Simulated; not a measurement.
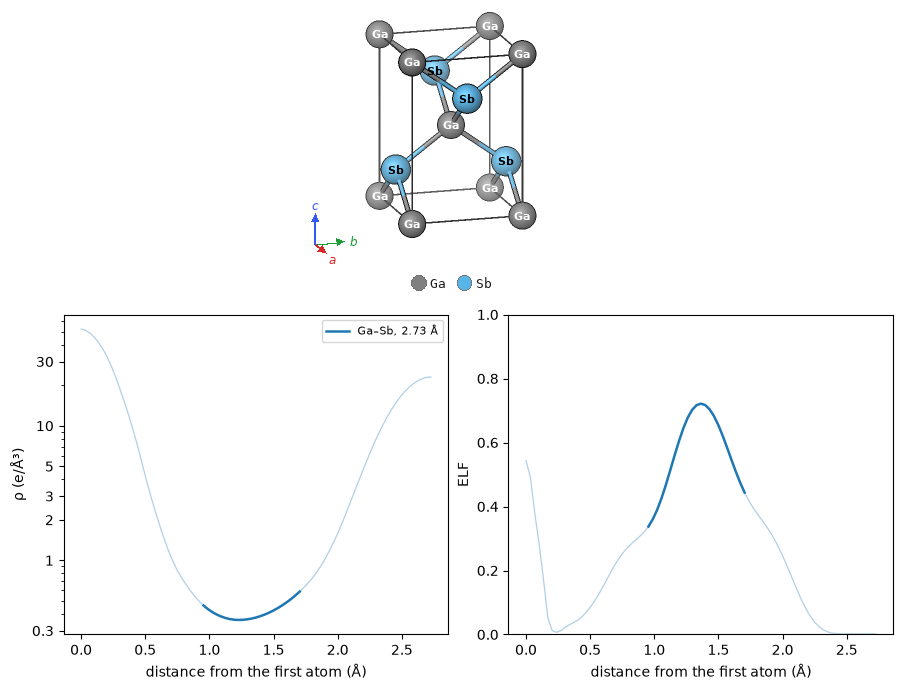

Figure. GaSb. Valence charge density (pseudo) and electron localisation function along straight lines between neighbouring atoms. Thin, pale parts lie inside the atomic spheres. The structure is drawn too.

Space group I-4m2.

Method: DFT PBE, scalar-relativistic, plane waves, PAW.

In a PAW calculation such maps are meaningful between the atoms, not at the nuclei.

Q: What can be read from the curves?

A: Ga–Sb (2.73 Å): the density is about 0.38 e/Å³ at the midpoint; the ELF peaks at about 0.70 between the atoms.

The PBE single point behind this (2 atoms in its input) needed 16 s (wall time) on one thread of Intel Xeon 6975P-C (Granite Rapids), with a peak memory of 0.57 GiB. The host was shared with other jobs. The program was a development build.
